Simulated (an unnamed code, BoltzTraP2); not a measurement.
**MgO: band edges, effective masses and transport**

Wanted: the gap, valleys, effective masses and constant-relaxation-time transport of MgO.

Calculated with the unnamed code; DFT PBEsol, scalar-relativistic, plane waves, PAW.

**1. Starting point**

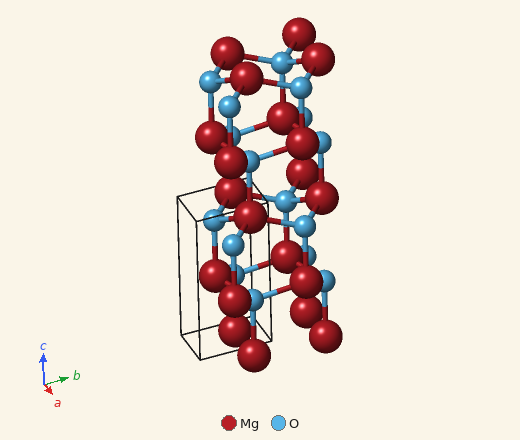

The cell as given, slightly off an axis (magnesium red, oxygen blue). 2×2×2 cells are drawn. Some periodic images of atoms are drawn too.

**2. A first look on a coarse mesh**

A coarse mesh with broad smearing shows cheaply whether there is a gap and how far the cell is from rest. The later settings follow from it.

File input.yaml:

```yaml
crystal:
  lattice:
    - [3.307787, 0.0, 0.0]
    - [-1.653893, 2.864628, 0.0]
    - [0.0, 0.0, 4.982882]
  atoms:
    - { symbol: Mg, position: [0.333333, 0.666667, 0.00216] }
    - { symbol: Mg, position: [0.666667, 0.333333, 0.50216] }
    - { symbol: O, position: [0.333333, 0.666667, 0.40244] }
    - { symbol: O, position: [0.666667, 0.333333, 0.90244] }
kpoints:
  mp_grid: { grid: [6, 6, 4] }
hamiltonian:
  xc: pbesol
scf:
  occupations: { method: gaussian, width: 0.1 }
output:
  forces: true
  stress: true
  eigenvalues: true
```

The run is started by

```console
$ dft run input.yaml --threads 2 --pin off --max-ram 5120MiB --backend cpu --events-out ev --progress --plain --runs-dir out
```

Numbers of over 12 decimals in the logs are rounded to 6 here.

Log:

```text
Warning: the atoms were moved onto the symmetric positions of the space group found under crystal.symmetry.tolerance 1.0e-5 (fractional; no operation is sought that the atoms, as they stand in a round, miss by more than twice it, and no atom is moved by as much as it), and the run uses the moved positions. Before a round's move an operation carried an atom to 3.31e-6 Å from where it should land, the largest such dist [...]
Engine: dft, aarch64-unknown-linux-gnu
Pseudopotentials: kind: paw
Pseudopotential: Mg, paw, valence charge 10, recommended cutoff 420 eV (normal), Mg.paw
Pseudopotential: O, paw, valence charge 6, recommended cutoff 420 eV (normal), O.paw
Functional definition: PBEsol
  exchange = pbesol_x
  correlation = pbesol_c
Crystal: 4 atoms, lattice volume = 47.216 Å³
Basis set: ecut = 420 eV, 929 PW (Γ), exchange–correlation on 48×48×72 points (8 copies of the dense FFT grid, shifted against one another)
Bands: 20, of which v1, the nominal top of the filled ones, is band 16 counted from 1 (15 counted from 0)
Symmetry: 12 space group operations
Space group: P63mc (ITA 186), of the structure as read, at distance tolerance 3.6e-5 Å
k-points: 21 of 144 (time reversal used)
Non-local potential: Mg, projectors of the file, l = 0: 3, l = 1: 2, l = 2: 1
Non-local potential: O, projectors of the file, l = 0: 2, l = 1: 2, l = 2: 1
PAW form: soft (Blöchl's): semilocal exchange-correlation on the pseudo side does not see the compensation charge
PAW frozen core: Mg, regenerated for the run's functional, and the local potential with it (the file was generated under x = pbe(κ = 0.804, μ = 0.219515), c = pbe(β = 0.066725))
PAW frozen core: O, regenerated for the run's functional, and the local potential with it (the file was generated under x = pbe(κ = 0.804, μ = 0.219515), c = pbe(β = 0.066725))
PAW one-centre angular grid: Mg, 110 points (default); XC on 64 Gauss nodes
PAW one-centre angular grid: O, 110 points (default); XC on 64 Gauss nodes
Initial density: superposition of atomic densities (neutral atoms: chi_scale 0, normalization atom), corrected by the library's trained network
Initial wavefunctions: pseudopotential atomic-orbital guess
Functional: x = pbesol(κ = 0.804, μ = 0.123457), c = pbesol(β = 0.046)
SCF iter   1: F=—  HF=-4951.299519 eV  |F-HF|=—  |Δ(HF+E_count)|=         —  Δρ=1.38e-2  dr2=7.81e-2  ethr=1.77e-3  ⟨swp⟩=5.1  Hψ=1917  notcnv=0
preconditioner: auto → Resta (q_TF=auto, 2.557 Å⁻¹)  ε∞=3.4  [insulator: Δε(μ)=3.187 eV  Ē_g=13.909 eV  σ=0.100 eV  W_gap=1.00  n_scr=22 (ndim 8)  ℏωp=21.6 eV  f_vac=0.033  D(μ)=0.00/eV (n_scr^D=0)  ε∞_Penn≈3.4]
SCF iter   2: F=—  HF=-4951.278028 eV  |F-HF|=—  |Δ(HF+E_count)|=   2.15e-2  Δρ=2.79e-3  dr2=1.38e-3  ethr=2.44e-4  ⟨swp⟩=2.0  Hψ=787  notcnv=0
SCF iter   3: F=—  HF=-4951.277679 eV  |F-HF|=—  |Δ(HF+E_count)|=   3.49e-4  Δρ=1.03e-3  dr2=3.60e-4  ethr=4.32e-6  ⟨swp⟩=3.0  Hψ=757  notcnv=0
SCF iter   4: F=—  HF=-4951.277695 eV  |F-HF|=—  |Δ(HF+E_count)|=   1.55e-5  Δρ=2.73e-4  dr2=3.63e-5  ethr=1.12e-6  ⟨swp⟩=2.0  Hψ=732  notcnv=0
SCF iter   5: F=—  HF=-4951.277598 eV  |F-HF|=—  |Δ(HF+E_count)|=   9.66e-5  Δρ=3.69e-5  dr2=7.04e-7  ethr=1.13e-7  ⟨swp⟩=2.4  Hψ=632  notcnv=0
SCF iter   6: F=-4951.277599 eV  HF=-4951.277599 eV  |F-HF|=9.74e-9  |Δ(HF+E_count)|=   7.15e-7  Δρ=4.12e-6  dr2=8.38e-9  ethr=3.13e-10  ⟨swp⟩=5.3  Hψ=1887  notcnv=0
SCF 1 converged in 6 iterations: F = -4951.277599 eV  dr2 = 8.38e-9
  greatest PAW one-centre occupation: 1.000 electrons in one spin orbital (limit 2), on the Mg atom at site 1 (counted from 0), in its partial waves of l = 0
SCF converged after 6 iterations
Free energy (F): -4951.277599 eV
Harris-Foulkes:  -4951.277599 eV  (|F-HF|=9.74e-9)
Internal energy: -4951.277599 eV  (E = F + TS)
E sigma→0 (E₀):  -4951.277599 eV
Fermi energy:    6.622006 eV
--- Per-component energies (eV) ---
  E_band       = -668.111223
  E_kinetic    = 507.013005
  E_local      = -3727.165339  (includes V_loc(G=0)·N_el)
  E_nonlocal   = 288.024374
  E_hartree    = 1325.678366
  E_xc         = -206.226335
  E_vxc        = -265.598919  (∫ρ·V_xc dr)
  E_paw        = -865.822374  (= ΣΔE_a)
  E_vpaw       = -121.748235  (= ΣTr[D̂ρ^β])
  E_aug_tail   = 0.004932  (compensation charges beyond the density's cutoff)
  E_ewald      = -2272.972529
  E_core_change = 0.188300  (= ΣΔE_core)
  E_smearing   = -0.000000  (= −TS)
  E_closure    = -0.000000  (closes the sum)
  Σ components = -4951.277599   (vs F -4951.277599, Δ=0.00e0)
--- Forces (eV/Å), atoms counted from 1 ---
  atom   1  Mg     0.00000000     0.00000000     0.00903109
  atom   2  Mg     0.00000000     0.00000000     0.00903109
  atom   3  O     -0.00000000     0.00000000    -0.00902819
  atom   4  O      0.00000000    -0.00000000    -0.00902819
  max |Σ_I F_I| component: 5.80e-6 eV/Å
--- Stress (GPa, compression-positive) ---
        0.341135      -0.000000       0.000000
       -0.000000       0.341135       0.000000
        0.000000       0.000000       0.352844
  P = ⅓ Tr σ = 0.3450 GPa (3.450 kbar)
--- Band table (eV; the first three rows and the last of 21) ---
  k-point 0: bands = [... 12 lower, 4.1599, 4.5017, 4.5017, 4.9496, 8.2944, 13.3559, 15.1642, 18.9219]
  k-point 1: bands = [... 12 lower, 4.2082, 4.2082, 4.4496, 4.4496, 9.1984, 12.4175, 16.1647, 18.9723]
  k-point 2: bands = [... 12 lower, 4.3278, 4.3278, 4.3278, 4.3278, 10.8246, 10.8246, 18.0432, 18.0432]
  k-point 20: bands = [... 12 lower, 2.8065, 2.8065, 4.5606, 4.5606, 13.2658, 13.2658, 14.7493, 14.7493]
```

Elapsed: 0.87 s, on 2 threads of Arm Neoverse V2, shared host; peak memory 0.28 GiB; 1.6 s of CPU time.

A gap read on the k-mesh alone can miss the band edges.

Numbers from this step:

* free energy: -4951.2776 eV
* pressure: 0.3450 GPa
* energy per atom: -1237.8194 eV
* volume per atom: 11.80 Å³
* VBM k: 0, 0, 0
* CBM k: 0, 0, 0
* gap on the ground-state mesh: 3.345 eV
* direct gap on the ground-state mesh: 3.345 eV

The cell starts near rest (0.3 GPa), and the mesh shows a gap of 3.34 eV.

**3. Relaxation**

Gaps and masses hang on the geometry, which is therefore relaxed at this level first.

input.yaml, the sections that differ from step 2:

```yaml
kpoints:
  mp_grid: { grid: [9, 9, 6] }
scf:
  occupations: { method: gaussian, width: 0.02 }
output:
  forces: true
  stress: true
  eigenvalues: true
  write_density: true
  write_potential: true
  elf: true
  volumetric_format: npy
relax:
  adjacent_minimum: "off"
  f_tol: 0.005
  max_steps: 80
  cell: { stress_tol: 0.05 }
# crystal, hamiltonian: as in step 2
```

Log:

```text
[...]
Crystal: 4 atoms, lattice volume = 47.216 Å³
Basis set: ecut = 420 eV, 929 PW (Γ), exchange–correlation on 48×48×72 points (8 copies of the dense FFT grid, shifted against one another)
Bands: 20, of which v1, the nominal top of the filled ones, is band 16 counted from 1 (15 counted from 0)
Symmetry: 12 space group operations
[...]
k-points: 48 of 486 (time reversal used)
[...]
SCF iter   1: F=—  HF=-4951.299761 eV  |F-HF|=—  |Δ(HF+E_count)|=         —  Δρ=1.38e-2  dr2=7.82e-2  ethr=1.77e-3  ⟨swp⟩=6.1  Hψ=4525  notcnv=0
[...]
SCF iter   6: F=-4951.277959 eV  HF=-4951.277959 eV  |F-HF|=9.65e-9  |Δ(HF+E_count)|=   7.26e-7  Δρ=4.14e-6  dr2=8.50e-9  ethr=3.13e-10  ⟨swp⟩=9.0  Hψ=6714  notcnv=0
SCF 1 converged in 6 iterations: F = -4951.277959 eV  dr2 = 8.50e-9
  Residual-converged pass: ⟨swp⟩=1.0  Hψ=1152  notcnv=0  max |occ|·‖R‖ = 7.0e-9 eV (tolerance 1.0e-8 eV)  dr2=8.50e-9  dr2_onsite=3.71e-10  max |Δocc| = 0.0e0
[...]
relax step   1: F+E_penalty+E_count = -4951.27795884 eV  Δ(F+E_penalty+E_count) = +0.000e0 eV  max|allowed force component| = 9.025e-3 eV/Å  Δτ_max = 0.0000 Å  P = +0.348 GPa  Ω = 47.216 Å³  (6 SCF iters, dr2 threshold 1.00e-7 eV, accepted)
Crystal: 4 atoms, lattice volume = 47.281 Å³
[...]
iter 1 solved again at ethr=3.56e-8 eV; its pass at ethr=3.10e-3 eV (dr2=1.14e-5 eV) is discarded
[...]
SCF iter   4: F=-4951.277878 eV  HF=-4951.277878 eV  |F-HF|=9.10e-9  |Δ(HF+E_count)|=   6.43e-8  Δρ=6.33e-6  dr2=2.04e-8  ethr=9.62e-10  ⟨swp⟩=8.4  Hψ=6086  notcnv=0
SCF 2 converged in 4 iterations: F = -4951.277878 eV  dr2 = 2.04e-8
relax step   2: F+E_penalty+E_count = -4951.27787812 eV  Δ(F+E_penalty+E_count) = +8.072e-5 eV  max|allowed force component| = 1.000e-2 eV/Å  Δτ_max = 0.0006 Å  P = +0.188 GPa  Ω = 47.281 Å³  energy of the carried Pulay correction = -2.108e-4 eV  (4 SCF iters, dr2 threshold 3.08e-7 eV, accepted)
Crystal: 4 atoms, lattice volume = 47.391 Å³
[...]
SCF iter   5: F=-4951.277645 eV  HF=-4951.277645 eV  |F-HF|=2.71e-9  |Δ(HF+E_count)|=   4.41e-8  Δρ=3.35e-6  dr2=5.81e-9  ethr=2.78e-10  ⟨swp⟩=7.0  Hψ=5346  notcnv=0
SCF 3 converged in 5 iterations: F = -4951.277645 eV  dr2 = 5.81e-9
relax step   3: F+E_penalty+E_count = -4951.27764541 eV  Δ(F+E_penalty+E_count) = +2.327e-4 eV  max|allowed force component| = 8.623e-3 eV/Å  Δτ_max = 0.0020 Å  P = -0.056 GPa  Ω = 47.391 Å³  energy of the carried Pulay correction = -5.665e-4 eV  (5 SCF iters, dr2 threshold 8.90e-8 eV, accepted)
[...]
relax step   4: F+E_penalty+E_count = -4951.27767191 eV  Δ(F+E_penalty+E_count) = -2.650e-5 eV  max|allowed force component| = 6.803e-4 eV/Å  Δτ_max = 0.0036 Å  P = -0.004 GPa  Ω = 47.404 Å³  energy of the carried Pulay correction = -6.088e-4 eV  (5 SCF iters, dr2 threshold 9.28e-9 eV, accepted)
[...]
relax step   5: F+E_penalty+E_count = -4951.27832291 eV  Δ(F+E_penalty+E_count) = -6.510e-4 eV  max|allowed force component| = 7.107e-4 eV/Å  Δτ_max = 0.0000 Å  P = +0.022 GPa  Ω = 47.404 Å³  stress off target by 6.78e-2 GPa  SCF on the basis re-selected at this cell (its energy is not comparable with the rows above)  (5 SCF iters)
[...]
relax step   6: F+E_penalty+E_count = -4951.27825457 eV  Δ(F+E_penalty+E_count) = +6.835e-5 eV  max|allowed force component| = 2.187e-3 eV/Å  Δτ_max = 0.0016 Å  P = +0.005 GPa  Ω = 47.428 Å³  energy of the carried Pulay correction = -8.723e-5 eV  (5 SCF iters, dr2 threshold 1.15e-8 eV, accepted)
[...]
SCF iter   5: F=-4951.278349 eV  HF=-4951.278349 eV  |F-HF|=1.73e-11  |Δ(HF+E_count)|=  2.64e-11  Δρ=3.06e-7  dr2=2.35e-11  ethr=1.00e-12  ⟨swp⟩=5.9  Hψ=3993  notcnv=0
SCF 7 converged in 5 iterations: F = -4951.278349 eV  dr2 = 2.35e-11
[...]
relax step   7: F+E_penalty+E_count = -4951.27834906 eV  Δ(F+E_penalty+E_count) = -9.449e-5 eV  max|allowed force component| = 2.237e-3 eV/Å  Δτ_max = 0.0000 Å  P = +0.006 GPa  Ω = 47.428 Å³  stress off target by 1.32e-2 GPa  SCF on the basis re-selected at this cell (its energy is not comparable with the rows above)  (5 SCF iters)
[...]
SCF converged after 5 iterations
Free energy (F): -4951.278349 eV
[...]
Internal energy: -4951.278349 eV  (E = F + TS)
E sigma→0 (E₀):  -4951.278349 eV
Fermi energy:    6.548808 eV
[...]
--- Forces (eV/Å), atoms counted from 1 ---
  atom   1  Mg     0.00000000     0.00000000     0.00223666
  atom   2  Mg    -0.00000000    -0.00000000     0.00223666
  atom   3  O     -0.00000000    -0.00000000    -0.00223815
  atom   4  O      0.00000000     0.00000000    -0.00223815
  max |Σ_I F_I| component: 3.00e-6 eV/Å
--- Stress (GPa, compression-positive) ---
        0.013201       0.000000      -0.000000
        0.000000       0.013201       0.000000
       -0.000000       0.000000      -0.007670
  P = ⅓ Tr σ = 0.0062 GPa (0.062 kbar)
--- Band table (eV; the first three rows and the last of 48) ---
  k-point 0: bands = [... 12 lower, 4.1442, 4.4690, 4.4690, 4.8701, 8.2275, 13.2636, 15.0246, 18.9185]
  k-point 1: bands = [... 12 lower, 4.1651, 4.4463, 4.4463, 4.4721, 8.6728, 12.7702, 15.5417, 18.9329]
  k-point 2: bands = [... 12 lower, 4.2230, 4.2230, 4.3848, 4.3848, 9.6349, 11.8179, 16.5968, 19.0566]
  k-point 47: bands = [... 12 lower, 2.7689, 2.7689, 4.4950, 4.4950, 13.2058, 13.2058, 14.6622, 14.6622]
--- Relaxed structure (5 steps of the walk, 5 accepted, 2 SCFs on fresh bases) ---
  F+E_penalty+E_count = -4951.27834906 eV   max|allowed force component| = 2.237e-3 eV/Å   (the final SCF, on the basis selected at the relaxed cell)
  cell:  # Å, volume = 47.4278 Å³
    - [3.302838, -2.8824317726561034e-7, 0]
    - [-1.651419, 2.860341, 0]
    - [0, 0, 5.020281]
  atoms:
    - { symbol: Mg, position: [0.333333, 0.666667, 0.00371342] }
    - { symbol: Mg, position: [0.666667, 0.333333, 0.503713] }
    - { symbol: O, position: [0.333333, 0.666667, 0.400887] }
    - { symbol: O, position: [0.666667, 0.333333, 0.900887] }
```

Elapsed: 15 s, on 2 threads; peak memory 0.35 GiB.

Step by step:

```
step  energy less that of the first step (eV)  largest force component (eV/Å)  pressure (GPa)  volume (Å³)
   1                                   0.0000                          0.0090            0.35        47.22
   2                                   0.0001                          0.0100            0.19        47.28
   3                                   0.0003                          0.0086           -0.06        47.39
   4                                   0.0003                          0.0007            0.00        47.40
  5*                                  -0.0004                          0.0007            0.02        47.40
   6                                  -0.0003                          0.0022            0.00        47.43
  7*                                  -0.0004                          0.0022            0.01        47.43
```

Relaxation steps marked * repeat the geometry before them on a plane-wave basis chosen anew for their cell, so energy and pressure can jump there.

Forces are held to the 12 operations that the run works with; a distortion that breaks them can't arise in this run.

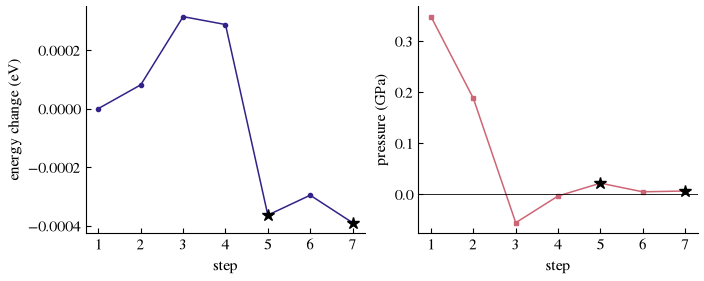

Energy and pressure along the relaxation. Stars mark steps on a basis chosen anew.

```
conventional cell, symmetrised  before  after  change
                         a (Å)   3.308  3.303  -0.1 %
                         b (Å)   3.308  3.303  -0.1 %
                         c (Å)   4.983  5.020  +0.8 %
              volume (Å³/atom)   11.80  11.86  +0.4 %
```

The relaxed structure:

```xyz
4
Lattice="3.3028 0.0000 0.0000 -1.6514 2.8603 0.0000 0.0000 0.0000 5.0203" Properties=species:S:1:pos:R:3 pbc="T T T"
Mg    0.0000    1.9069    0.0186
Mg    1.6514    0.9534    2.5288
O     0.0000    1.9069    2.0126
O     1.6514    0.9534    4.5227
```

Numbers from this step:

```yaml
free_energy: -4951.2783 eV
pressure: 0.006244 GPa
energy_per_atom: -1237.8196 eV
volume_per_atom: 11.86 Å³
gap_on_the_ground_state_mesh: 3.357 eV
direct_gap_on_the_ground_state_mesh: 3.357 eV
```

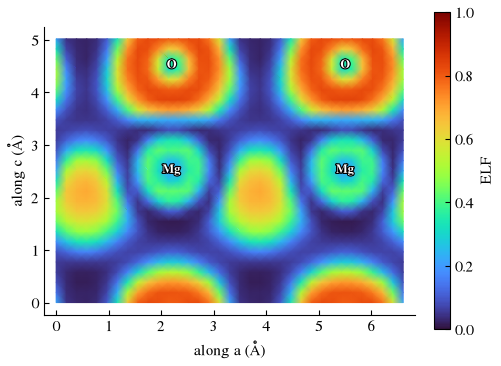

ELF in the ac plane at fractional y = 0.333, with atoms of Mg and O within 0.2 Å of it. It is the smooth field of the valence electrons, not physical close to the nuclei.

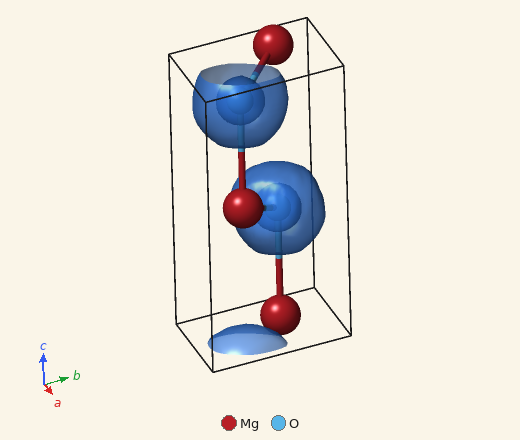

Surface of ELF = 0.76.

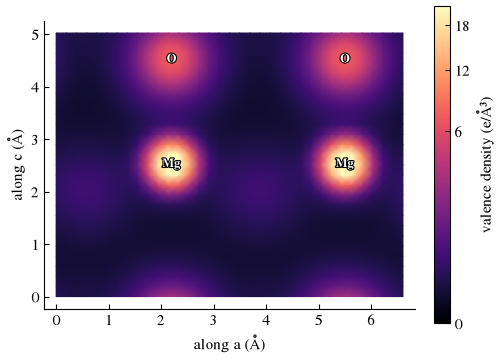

Valence density in the ac plane at fractional y = 0.333, with atoms of Mg and O within 0.2 Å of it. It is the smooth field of the valence electrons, not physical close to the nuclei. The colour scale is stretched toward low values.

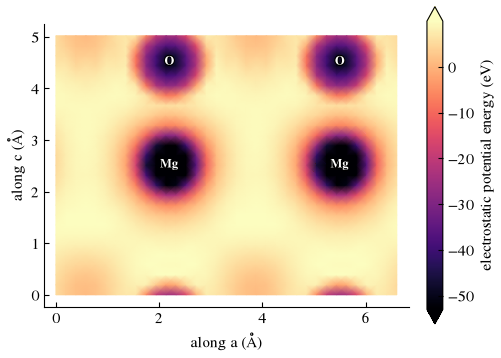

Electrostatic potential energy in the ac plane at fractional y = 0.333, with atoms of Mg and O within 0.2 Å of it. With pseudopotentials it is smooth inside the atoms' cores, unlike the true potential.

**4. Tighter thresholds**

The runs that follow take small differences, which need a base closer to rest than an ordinary relaxation gives.

File input.yaml:

```yaml
crystal:
  lattice:
    - [3.3028376601, -2.882e-07, 0.0]
    - [-1.6514185804, 2.8603414623, 0.0]
    - [0.0, 0.0, 5.0202808591]
  atoms:
    - { symbol: Mg, position: [0.3333333333, 0.6666666667, 0.0037134154] }
    - { symbol: Mg, position: [0.6666666667, 0.3333333333, 0.5037134154] }
    - { symbol: O, position: [0.3333333333, 0.6666666667, 0.4008865846] }
    - { symbol: O, position: [0.6666666667, 0.3333333333, 0.9008865846] }
kpoints:
  mp_grid: { grid: [9, 9, 6] }
hamiltonian:
  xc: pbesol
scf:
  occupations: { method: fixed }
output:
  forces: true
  stress: true
  eigenvalues: true
relax:
  adjacent_minimum: "off"
  f_tol: 0.001
  max_steps: 60
  cell: { stress_tol: 0.01 }
```

Log:

```text
[...]
Crystal: 4 atoms, lattice volume = 47.428 Å³
Basis set: ecut = 420 eV, 929 PW (Γ), exchange–correlation on 48×48×72 points (8 copies of the dense FFT grid, shifted against one another)
Bands: 20, of which v1, the nominal top of the filled ones, is band 16 counted from 1 (15 counted from 0)
Symmetry: 12 space group operations
[...]
k-points: 48 of 486 (time reversal used)
[...]
--- Relaxed structure (6 steps of the walk, 6 accepted, 3 SCFs on fresh bases) ---
[...]
cell:  # Å, volume = 47.4335 Å³
    - [3.302605, -2.882151839992069e-7, 0]
    - [-1.651302, 2.860140, 0]
    - [0, 0, 5.021588]
  atoms:
    - { symbol: Mg, position: [0.333333, 0.666667, 0.00379799] }
    - { symbol: Mg, position: [0.666667, 0.333333, 0.503798] }
    - { symbol: O, position: [0.333333, 0.666667, 0.400802] }
    - { symbol: O, position: [0.666667, 0.333333, 0.900802] }
[key lines of the parts left out:]
SCF converged after 7 iterations
Free energy (F): -4951.278359 eV
Fermi energy:    4.867241 eV
P = ⅓ Tr σ = 0.0005 GPa (0.005 kbar)
```

The job ended after 17 s (2 threads; peak memory 0.35 GiB; 34 s of CPU time).

Little changed from the start: no atom moved by 0.005 Å and no cell edge by 0.1 %.

Numbers from this step:

```yaml
free_energy: -4951.2784 eV
pressure: 4.76e-4 GPa
gap_on_the_ground_state_mesh: 3.358 eV
direct_gap_on_the_ground_state_mesh: 3.358 eV
```

[end of part 1 of 4]

[Launcher and loader lines and one remark on files are left out of these logs.]

[Logs are printed without paths, hosts, clocks, repeated set-up lines and the standing remarks that a program may print on its own settings, such as how far it seeks lower states.]

[Hosts, paths, dates, database ids (printed as entryN), source tags and the programs' standing remarks are cut or masked in the printed files.]
